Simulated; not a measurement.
RbErS2

```
Er Rb S
1.0
     4.02600    0.00000    0.00000
    -2.01300    3.48662    0.00000
     0.00000    0.00000   22.80200
Er Rb S
3 3 6
Direct
  0.33333 0.66667 0.16667
  0.00000 0.00000 0.50000
  0.66667 0.33333 0.83333
  0.00000 0.00000 0.00000
  0.66667 0.33333 0.33333
  0.33333 0.66667 0.66667
  0.66667 0.33333 0.10223
  0.33333 0.66667 0.43557
  0.00000 0.00000 0.76890
  0.00000 0.00000 0.23110
  0.66667 0.33333 0.56443
  0.33333 0.66667 0.89777
```

Space group R-3m; the SCF solution may not be the lowest one; no Hubbard U on the f states and no spin–orbit coupling; the program warned that a lower state may break the symmetry and an open shell was started evenly filled; spin-polarised.

Method: Kohn-Sham DFT of a periodic cell, PBE, built-in PAW.

In a PAW calculation such maps are meaningful between the atoms, not at the nuclei.

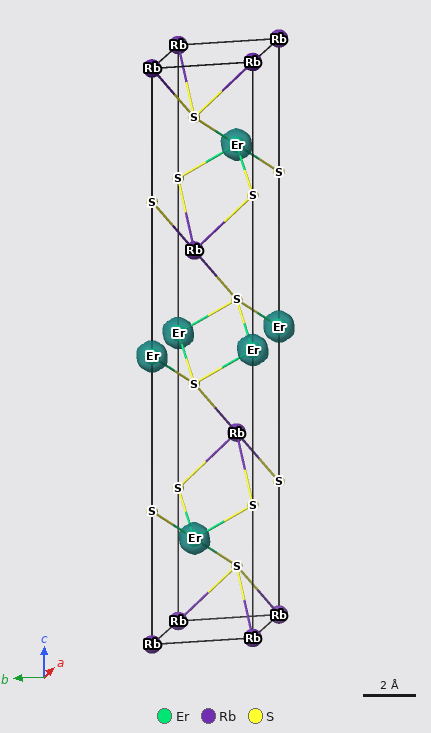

Figure 1. Isosurface of the spin density (up minus down) at +0.8 e/Å³ (teal), seen at an oblique angle. Sticks mark near contacts.

Question: Describe the spin distribution.

Answer: The spin density sits on Er: +2.8 μB (×3) in one cell of 12 atoms, with smaller moments on S (up to +0.06 μB): parallel moments, as they must be, since the calculation's own cell holds one magnetic site. The cell of the calculation (4 atoms) carries 3.0 μB of net spin moment.

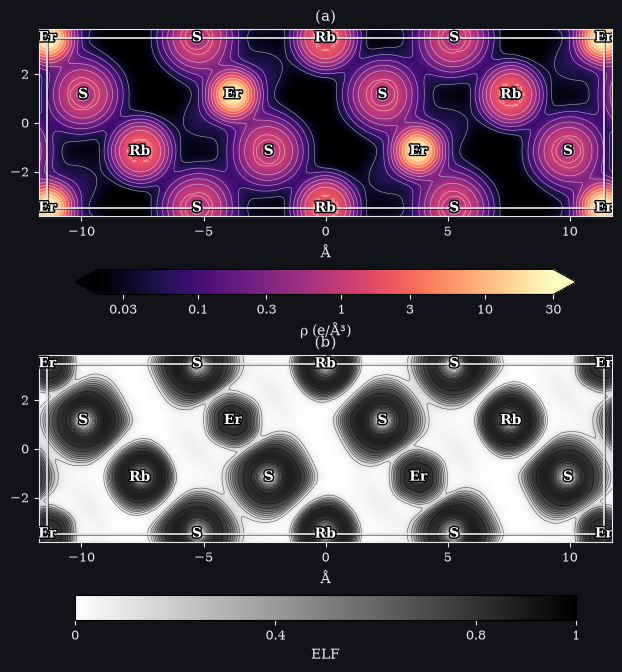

Figure 2. (a) valence charge density (pseudo); (b) ELF on the (110) plane of the conventional cell.

Question: What does the map show?

Answer: Atoms in the plane: Er, Rb and S.
Er–S (2.75 Å): the density is about 0.3 e/Å³ at the midpoint; the ELF peaks at about 0.85 in the valence shell of S, 0.8 Å from its nucleus, and is about 0.30 at the midpoint (no localised pair shows between them).
Rb–S (3.29 Å): the density is about 0.1 e/Å³ at the midpoint; the ELF peaks at about 0.85 in the valence shell of S, 0.9 Å from its nucleus, and drops to about 0.05 between the two atoms; a closed-shell, largely ionic contact.
Between the atoms the lowest density in this plane is 0.009 e/Å³.
The features right at Er and Rb lie inside the PAW spheres, where the map follows smoothed inner orbitals and isn't to be read closely.

Cost: the PBE single point behind this (4 atoms in its input) took 82 s of wall time on 2 threads of Intel Xeon Platinum 8581C (Emerald Rapids), with a peak memory of 1.1 GiB. The command was `dft run input.yaml --threads 2 --pin off --max-ram 5120MiB --backend cpu --events-out ev --progress --plain --runs-dir out`. The host was shared, and the program was a development build.
